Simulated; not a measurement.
# Where the states of SrLi₂SnS₄ lie

SrLi₂SnS₄, tetragonal, space group I4̄2m (No. 121); a = 6.659 Å and c = 7.918 Å. Computed with LDA (a plane-wave cutoff of 420 eV and 6 × 6 × 6 k-points); the density of states was taken on 10 × 10 × 10 k-points. Zero is the top of the valence band. Much of the empty weight without a curve is what the projection leaves unassigned; part of that should be Sr 4d, which it lacks.

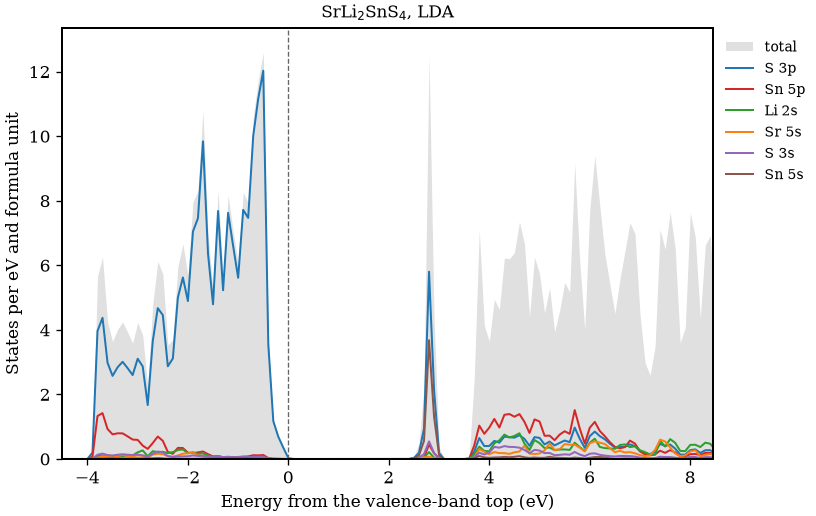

**Read off the gap.** About 2.5 eV.

**Where in the plot is the highest peak of filled states, and what makes it?** Near −0.5 eV; nearly all S 3p (95 %).

**Which shell makes up most of the top of the valence band?** Nearly all S 3p (95 %), counted over the uppermost 1 eV.

LDA as a rule gives too small a gap. Spin–orbit coupling is left out; with Sn it would split and shift some states.

The run (SCF, bands and DOS, LDA, SrLi2SnS4, 8 atoms, k-mesh 6×6×6, cutoff 420 eV, dense mesh 10×10×10) took 45 s on 4 threads of Arm Neoverse V2, shared host.
